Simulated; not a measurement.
# V_H (site 1) in BaH2 (Pnma): charge-transition levels and formation energies

Aim: at which Fermi levels does V_H (site 1) in BaH2 (Pnma) change its charge? The model is a cell of 72 host atoms with 1 H taken out.

Method: place-levels on r2SCAN runs: charge-transition levels and formation energies with image-charge correction and potential alignment at the atomic sites.

## (1) The starting structure

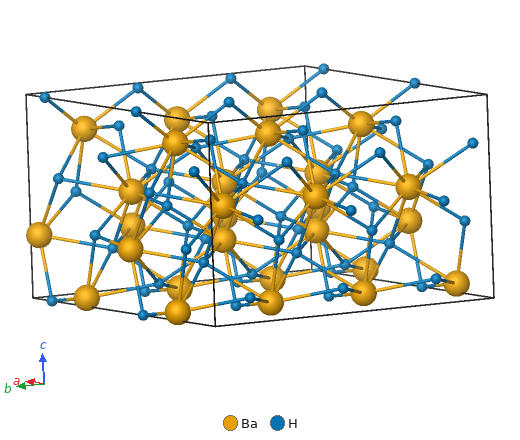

Start, viewed from a free direction; barium orange, hydrogen blue. Some periodic images of atoms are drawn too.

The cell holds 71 atoms: 24 Ba and 47 H. Cell: a = 13.609 Å, b = 12.457 Å, c = 7.857 Å, α = 90.0°, β = 90.0°, γ = 90.0°. It derives from BaH2 (space group Pnma). Nearest the centre at fractional (0.427, 0.583, 0.571): Ba16 at 2.60 Å, Ba24 at 2.61 Å, Ba13 at 2.61 Å, Ba49 at 2.64 Å, H59 at 3.08 Å, H71 at 3.08 Å, H66 at 3.09 Å, H54 at 3.09 Å.

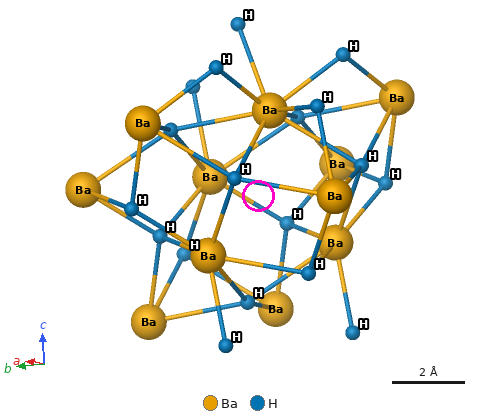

The atoms within 5 Å of the centre. A ring marks the centre wherever it is empty.

Coordinates:

```xyz
71
Lattice="13.6094 0.0000 0.0000 0.0000 12.4568 0.0000 0.0000 0.0000 7.8566" Properties=species:S:1:pos:R:3 pbc="T T T"
Ba    5.1776    1.0381    3.0382
Ba    1.6272    3.1142    4.8184
Ba    1.7752    1.0381    0.8901
Ba    5.0295    3.1142    6.9665
H     3.5950    1.0381    5.3462
H     3.2097    3.1142    2.5104
H     0.1927    1.0381    6.4387
H     6.6120    3.1142    1.4179
H     2.4113    3.1142    7.2995
H     4.3934    1.0381    0.5571
H     5.8137    3.1142    4.4854
H     0.9910    1.0381    3.3712
Ba    5.1776    5.1903    3.0382
Ba    1.6272    7.2665    4.8184
Ba    1.7752    5.1903    0.8901
Ba    5.0295    7.2665    6.9665
H     3.5950    5.1903    5.3462
H     3.2097    7.2665    2.5104
H     0.1927    5.1903    6.4387
H     6.6120    7.2665    1.4179
H     2.4113    7.2665    7.2995
H     4.3934    5.1903    0.5571
H     0.9910    5.1903    3.3712
Ba    5.1776    9.3426    3.0382
Ba    1.6272   11.4188    4.8184
Ba    1.7752    9.3426    0.8901
Ba    5.0295   11.4188    6.9665
H     3.5950    9.3426    5.3462
H     3.2097   11.4188    2.5104
H     0.1927    9.3426    6.4387
H     6.6120   11.4188    1.4179
H     2.4113   11.4188    7.2995
H     4.3934    9.3426    0.5571
H     5.8137   11.4188    4.4854
H     0.9910    9.3426    3.3712
Ba   11.9823    1.0381    3.0382
Ba    8.4319    3.1142    4.8184
Ba    8.5799    1.0381    0.8901
Ba   11.8342    3.1142    6.9665
H    10.3998    1.0381    5.3462
H    10.0144    3.1142    2.5104
H     6.9974    1.0381    6.4387
H    13.4168    3.1142    1.4179
H     9.2161    3.1142    7.2995
H    11.1981    1.0381    0.5571
H    12.6184    3.1142    4.4854
H     7.7958    1.0381    3.3712
Ba   11.9823    5.1903    3.0382
Ba    8.4319    7.2665    4.8184
Ba    8.5799    5.1903    0.8901
Ba   11.8342    7.2665    6.9665
H    10.3998    5.1903    5.3462
H    10.0144    7.2665    2.5104
H     6.9974    5.1903    6.4387
H    13.4168    7.2665    1.4179
H     9.2161    7.2665    7.2995
H    11.1981    5.1903    0.5571
H    12.6184    7.2665    4.4854
H     7.7958    5.1903    3.3712
Ba   11.9823    9.3426    3.0382
Ba    8.4319   11.4188    4.8184
Ba    8.5799    9.3426    0.8901
Ba   11.8342   11.4188    6.9665
H    10.3998    9.3426    5.3462
H    10.0144   11.4188    2.5104
H     6.9974    9.3426    6.4387
H    13.4168   11.4188    1.4179
H     9.2161   11.4188    7.2995
H    11.1981    9.3426    0.5571
H    12.6184   11.4188    4.4854
H     7.7958    9.3426    3.3712
```

The host's dielectric constants go in as inputs: (4.43, 4.34, 4.56) for the electrons alone, (11.14, 11.02, 12.00) with the ions, computed on the host (DFPT, PBEsol).

The cell's shortest repeat is 7.9 Å.

## (2) What was run first

A transition level is the Fermi level at which two charge states cost the same, so each charge needs its own total energy, at its own relaxed structure.

Each atom starts 0.08 Å or so off its site in a random direction: a symmetric start keeps its symmetry, and would miss off-centre moves and Jahn–Teller distortions. Forces are taken at one point at (¼, ¼, ¼). The cell holds 1 electron more than the neutral one, with a uniform background that keeps it neutral on the whole.

One state's input; the others differ in charge, spin, start and seed, and in occupations where the table says so.

qm1.relax/input.yaml

```yaml
crystal:
  lattice:
    - [6.80472469, 0.0, 0.0]
    - [0.0, 4.15227338, 0.0]
    - [0.0, 0.0, 7.85663093]
  atoms:
    - { symbol: Ba, position: [0.76087863, 0.25, 0.38670918] }
    - { symbol: Ba, position: [0.23912137, 0.75, 0.61329082] }
    - { symbol: Ba, position: [0.26087863, 0.25, 0.11329082] }
    - { symbol: Ba, position: [0.73912137, 0.75, 0.88670918] }
    - { symbol: H, position: [0.52831588, 0.25, 0.6804757] }
    - { symbol: H, position: [0.47168412, 0.75, 0.3195243] }
    - { symbol: H, position: [0.02831588, 0.25, 0.8195243] }
    - { symbol: H, position: [0.97168412, 0.75, 0.1804757] }
    - { symbol: H, position: [0.35436105, 0.75, 0.9290879] }
    - { symbol: H, position: [0.64563895, 0.25, 0.0709121] }
    - { symbol: H, position: [0.85436105, 0.75, 0.5709121] }
    - { symbol: H, position: [0.14563895, 0.25, 0.4290879] }
  supercell: [2, 3, 1]
  defects: [{ vacancy: 22 }]
total_charge: -1
basis:
  ecutwfc: 500
  xc_grid: 2
hamiltonian:
  xc: r2scan
kpoints:
  mp_grid: { grid: [1, 1, 1], shift: [0.25, 0.25, 0.25] }
scf:
  occupations: { method: fixed }
  max_iter: 80
output:
  forces: true
  charged_corrections: { epsilon: [4.43, 4.34, 4.56], static_epsilon: [11.14, 11.02, 12.0] }
relax:
  f_tol: 0.02
  max_steps: 80
  random_displacement: { amplitude: 0.08, seed: 5056 }
checkpoint:
  write: "../qm1.relax.run"
  compress: false
  write_wavefunctions: true
  write_every: 100000
```

Started as:

```
$ dft run input.yaml --threads 4 --pin off --max-ram 6594MiB --backend cpu --events-out ev --progress --plain --runs-dir out
```

The relaxed structure is kept and the sampling changed to a 2×2×2 shifted mesh.

The run of this state that the levels use, under r2SCAN:

qm1.point/input.yaml

```yaml
crystal:
  checkpoint: "../qm1.relax.run"
  host: checkpoint
total_charge: -1
basis:
  ecutwfc: 500
  xc_grid: 2
hamiltonian:
  xc: r2scan
kpoints:
  mp_grid: { grid: [2, 2, 2], shift: [0.5, 0.5, 0.5] }
scf:
  occupations: { method: fermi_dirac, width: 0.01 }
  max_iter: 80
output:
  forces: true
  eigenvalues: true
  charged_corrections:
    epsilon: [4.43, 4.34, 4.56]
    static_epsilon: [11.14, 11.02, 12.0]
    defect_position: [0.427458, 0.583333, 0.57157]
  eigenstates: { localisation: true }
  populations: true
  band_densities: [{ bands: [v1, v1] }, { bands: [c1, c1] }]
  write_density: true
  write_potential: true
  volumetric_format: npy
checkpoint:
  read: "../qm1.relax.run"
  write: "../qm1.point.run"
  compress: false
  write_wavefunctions: false
  write_every: 100000
```

Relaxations under r2SCAN at one point at (¼, ¼, ¼); times on 4 threads of Arm Neoverse V2, shared host:

```tsv
charge	moment (μB)	occupations	outcome	steps	largest displacement against the far atoms (Å)	time
−1	0	fixed	converged	5	0.11	1.9 min
0	1	fixed	converged	5	0.04	4 min
+1	0	fixed	converged	4	0.21	89 s
```

Single points under r2SCAN at a 2×2×2 shifted mesh; times on 4 threads of Arm Neoverse V2, shared host:

```tsv
charge	moment (μB)	occupations	outcome	time
−1	0	fermi-dirac	converged	2 min
0	1	fermi-dirac	converged	5.5 min
+1	0	fermi-dirac	converged	2 min
```

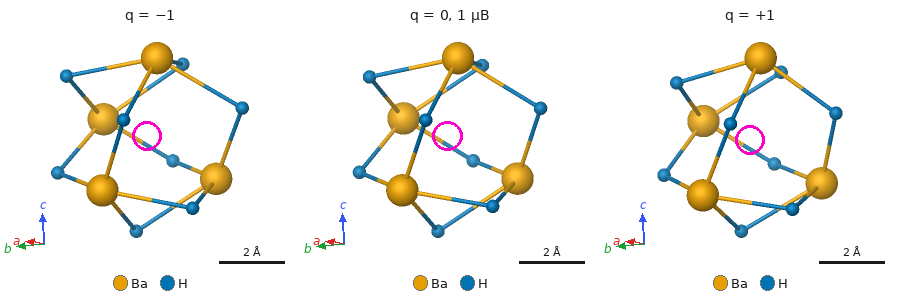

The structures near the centre after relaxation with r2SCAN, by charge. A ring marks the centre wherever it is empty.

Distances (Å) from the ideal centre to the nearest atoms after relaxation with r2SCAN:

```tsv
charge	moment (μB)	1.	2.	3.	4.	5.	6.
−1	0	Ba 2.61	Ba 2.62	Ba 2.63	Ba 2.64	H 3.10	H 3.10
0	1	Ba 2.63	Ba 2.63	Ba 2.63	Ba 2.67	H 3.06	H 3.06
+1	0	Ba 2.71	Ba 2.71	Ba 2.77	Ba 2.81	H 2.89	H 2.90
```

## (3) place-levels, r2SCAN

A charged cell interacts with its images and the background, and its potential has another zero than the host's. place-levels removes the first by a point-charge model, screened by the static dielectric constant since the ions have relaxed around the charge, and the second by comparing potentials at atoms far from the defect.

The host is a run of the defect-free crystal in the same cutoffs, grids and k-points, so that basis and sampling errors cancel in part in the differences. The host is run in a cell of 12 atoms on a matching mesh. Its band edges are searched through the zone by a band path, so the gap is smaller than, or equal to, that on the mesh. Chemical potentials are energies per atom of H (H2 molecule), run with the same functional and cutoff.

levels.point.yaml

```yaml
host:
  run: host.point.run
states: [qm1.point.run, q0_M1.point.run, qp1.point.run]
geometry_from:
  qm1.point.run: qm1.relax.run
  q0_M1.point.run: q0_M1.relax.run
  qp1.point.run: qp1.relax.run
  host.point.run: host.relax.run
chemical_potentials:
  H:
    energy: -15.945667
    dataset: "<sha256 of the dataset>"
```

Started as:

```
$ dft place-levels levels.point.yaml -- --threads 4 --pin off --max-ram 6594MiB
```

Log:

```text
[... repeated set-up lines and file paths are left out, and long positions are rounded to six places ...]
(+1/0) 2.392 eV above the valence edge, 0.897 eV under the conduction edge
(0/-1) 3.542 eV above the valence edge, in the conduction band
formation energy of charge +1: -1.198 eV with the Fermi level at the valence edge
formation energy of charge 0: +1.194 eV with the Fermi level at the valence edge
formation energy of charge -1: +4.736 eV with the Fermi level at the valence edge
  edges by r2scan, gap 3.290 eV; the host is sampled to repeats of 29.45 Å
  the defect's cells are sampled to repeats of 29.45 Å, like sampling
  charge +1: -143948.0242 eV with its correction of +0.128 eV, at epsilon [11.14, 11.02, 12], aligned at sites: -0.0170 eV, mean over 59 atomic sites at or beyond 3.93 Å from the host's site at [0.4272, 0.5833, 0.5709] by the defect at [0.4275, 0.5833, [...]
  charge 0: +0.000 eV for its dipole among its images, +0.000 omitted
  charge -1: -143933.1195 eV with its correction of +0.140 eV, at epsilon [11.14, 11.02, 12], aligned at sites: +0.0050 eV, mean over 59 atomic sites at or beyond 3.93 Å from the host's site at [0.4272, 0.5833, 0.5709] by the defect at [0.4275, 0.5833, [...]
  of states[2] (qp1.point.run): how wide its charge is, is not read beside other atoms or cores, and a band state would take no correction. [...]
  of states[1] (q0_M1.point.run): stability_check_not_made
  of states[0] (qm1.point.run): how wide its charge is, is not read beside other atoms or cores, and a band state would take no correction. [...]
```

The job ended after 0.19 s (4 threads of Arm Neoverse V2, shared host).

Under r2SCAN the gap is 3.29 eV, (+1/0) 2.39, (0/−1) 3.54 (outside the gap) eV.

Levels between the charges placed, in eV above the valence top:

```tsv
	gap (eV)	(+1/0)	(0/−1)
r2SCAN	3.29	2.39	3.54
```

Corrections by state:

```tsv
charge	moment (μB)	image terms and alignment (eV)	band filling (eV)	ε used	over the lowest of its charge, as the program ranks them, band filling apart (eV)
+1	0.0	0.128	-	principal values (11.02, 11.14, 12.00)	0.000
0	1.0	0.000	-	-	0.000
−1	0.0	0.140	-	principal values (11.02, 11.14, 12.00)	0.000
```

From the program's caveats on the states, each cut to its opening words:

- charge +1, −1: how wide its charge is, is not read beside other atoms or cores, and a band state would take no correction
- charge 0 (1 μB): flagged: stability check not made

The host's formation energy from the elements is -0.637 eV per atom; it sets how far the chemical potentials can move.

Limit set by the element alone; other compounds of these elements are not counted. Chemical potentials from the elements' reference states: Ba 0.00 eV, H -0.95 eV. Formation energy by charge state (Ba-rich; gap 3.29 eV):

```tsv
charge	at valence top (eV)	at conduction bottom (eV)	correction included (eV)
+1	-2.15	1.14	0.13
0	0.24	0.24	0.00
−1	3.78	0.49	0.14
```

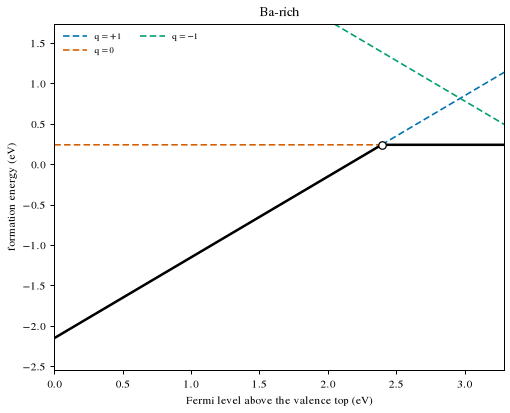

Formation energy against Fermi level; the thick line follows the lowest charge state and circles mark the transition levels.

Limit set by the element alone; other compounds of these elements are not counted. Chemical potentials from the elements' reference states: H 0.00 eV, Ba -1.91 eV. Formation energies (H-rich), with the Fermi level at the valence top and at the conduction bottom (gap 3.29 eV):

```tsv
charge	at valence top (eV)	at conduction bottom (eV)	correction included (eV)
+1	-1.20	2.09	0.13
0	1.19	1.19	0.00
−1	4.74	1.45	0.14
```

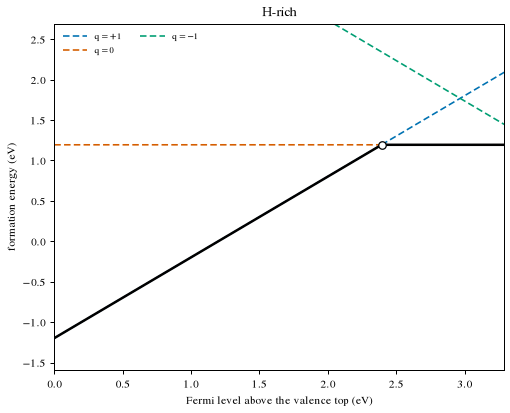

Formation energy against Fermi level; the thick line follows the lowest charge state and circles mark the transition levels.

## (4) Effect of the sampling

The relaxations' own energies give the levels at their sampling, for comparison.

levels.relax_mesh.yaml

```yaml
host:
  run: host.relax.run
states: [qm1.relax.run, q0_M1.relax.run, qp1.relax.run]
chemical_potentials:
  H:
    energy: -15.945667
    dataset: "<sha256 of the dataset>"
```

Started as:

```
$ dft place-levels levels.relax_mesh.yaml -- --threads 4 --pin off --max-ram 6594MiB
```

Log:

```text
(+1/0) 2.393 eV above the valence edge, 0.897 eV under the conduction edge
(0/-1) 3.553 eV above the valence edge, in the conduction band
formation energy of charge +1: -1.198 eV with the Fermi level at the valence edge
formation energy of charge 0: +1.195 eV with the Fermi level at the valence edge
formation energy of charge -1: +4.748 eV with the Fermi level at the valence edge
  edges by r2scan, gap 3.290 eV; the host is sampled to repeats of 14.73 Å
[... the lines on each state left out ...]
```

The job ended after 0.11 s (4 threads).

Levels between neighbouring charges, in eV above the valence top:

```tsv
	gap (eV)	(+1/0)	(0/−1)
one point at (¼, ¼, ¼)	3.29	2.39	3.55
a 2×2×2 shifted mesh	3.29	2.39	3.54
```

Going from one point at (¼, ¼, ¼) to a 2×2×2 shifted mesh moves the levels that carry no band-filling term by up to 0.01 eV and formation energies against the elements by up to 0.01 eV.

## (5) Placing the levels, LDA

LDA on the same structure is run to see how far the result rests on the functional, though not on the errors that semilocal functionals share; the sampling changes too, to one point at (¼, ¼, ¼), so differences hold both changes.

qm1.lda/input.yaml

```yaml
crystal:
  checkpoint: "../qm1.relax.run"
  host: checkpoint
total_charge: -1
basis:
  ecutwfc: 420
  xc_grid: 2
hamiltonian:
  xc: lda
kpoints:
  mp_grid: { grid: [1, 1, 1], shift: [0.25, 0.25, 0.25] }
scf:
  occupations: { method: fermi_dirac, width: 0.01 }
  max_iter: 80
output:
  forces: true
  eigenvalues: true
  charged_corrections:
    epsilon: [4.43, 4.34, 4.56]
    static_epsilon: [11.14, 11.02, 12.0]
    defect_position: [0.427458, 0.583333, 0.57157]
checkpoint:
  write: "../qm1.lda.run"
  compress: false
  write_wavefunctions: false
  write_every: 100000
```

The job ended after 17 s (4 threads; peak memory 1.7 GiB; 66 s of CPU time).

levels.lda.yaml

```yaml
host:
  run: host.lda.run
states: [qm1.lda.run, q0_M1.lda.run, qp1.lda.run]
geometry_from:
  qm1.lda.run: qm1.relax.run
  q0_M1.lda.run: q0_M1.relax.run
  qp1.lda.run: qp1.relax.run
  host.lda.run: host.relax.run
chemical_potentials:
  H:
    energy: -15.478237
    dataset: "<sha256 of the dataset>"
```

Started as:

```
$ dft place-levels levels.lda.yaml -- --threads 4 --pin off --max-ram 6594MiB
```

Log:

```text
(+1/0) 2.075 eV above the valence edge, 0.482 eV under the conduction edge
(0/-1) 2.646 eV above the valence edge (+2.755 eV without the band-filling correction), in the conduction band
formation energy of charge +1: -0.724 eV with the Fermi level at the valence edge
formation energy of charge 0: +1.351 eV with the Fermi level at the valence edge
formation energy of charge -1: +3.996 eV with the Fermi level at the valence edge
  edges by lda, gap 2.557 eV; the host is sampled to repeats of 14.73 Å
[... the lines on each state left out ...]
```

Elapsed: 0.19 s, on 4 threads.

Under LDA the gap is 2.56 eV, (+1/0) 2.07, (0/−1) 2.65 (outside the gap) (with band filling) eV.

## (6) Side by side

Levels between neighbouring charges, in eV above each run's own valence top:

```tsv
	gap (eV)	(+1/0)	(0/−1)	CPU time a state at this stage (restarts are quicker than cold starts)
r2SCAN, 2×2×2 shifted mesh	3.29	2.39	3.54	13 min
LDA on r2SCAN structures, (¼, ¼, ¼)	2.56	2.07	2.65	96 s
```

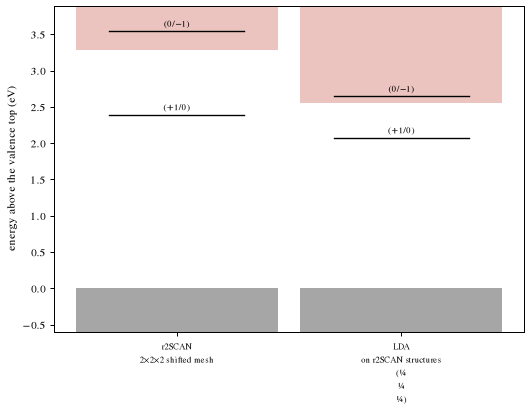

Levels between stable charges at each rung, each against its own band edges (shaded).

## (7) Outcome

```
gap of the host                                                          : 3.29 eV (r2SCAN)
level (plus 1/0)                                                         : 2.39 eV above the valence top
level (0/minus 1)                                                        : 3.54 eV above the valence top, past the conduction bottom
lowest of the charges placed, just above the valence top (0.02 eV)       : +1
lowest of the charges placed, just below the conduction bottom (0.02 eV) : 0
lowest formation energy at mid-gap of the charges run, Ba-rich           : -0.51 eV
lowest formation energy at mid-gap of the charges run, H-rich            : 0.45 eV
```

Of the charges placed (−1, 0 and +1), the lowest changes at 2.39 eV (+1/0) above the valence top, in a gap of 3.29 eV. Charges above +1 were not placed, so these runs say nothing of levels that involve them. States placed: +1 at 0 μB; 0 at 1 μB; −1 at 0 μB. Other spin states or structures, where not listed, weren't placed. Going from one point at (¼, ¼, ¼) to a 2×2×2 shifted mesh moves the levels that carry no band-filling term by up to 0.01 eV and formation energies against the elements by up to 0.01 eV. Charge −1 ran without spin polarisation alone, with filled and empty levels under 1 eV apart; a triplet, if lower, would move its levels. What this leaves open: the images are only 7.9 Å apart; r2SCAN makes the gap too small and tends to spread out bound carriers; spin–orbit coupling, which can matter with heavy atoms, is left out.

[Logs are printed without paths, hosts, clocks, repeated set-up lines and the standing remarks that a program may print on its own settings, such as how far it seeks lower states.]

[Hosts, paths, dates, database ids (printed as entryN), source tags and the programs' standing remarks are cut or masked in the printed files.]

[Where a table of states has a column of steps, it counts the stored structures, which are thinned; the runs took as many ionic steps or more.]

[A defect's name tells the site on which it was built; relaxed atoms can leave that site.]

[For some hosts the program warned that the k-mesh of the response run may be too coarse for force constants and the static dielectric constant; such warnings are not shown here.]
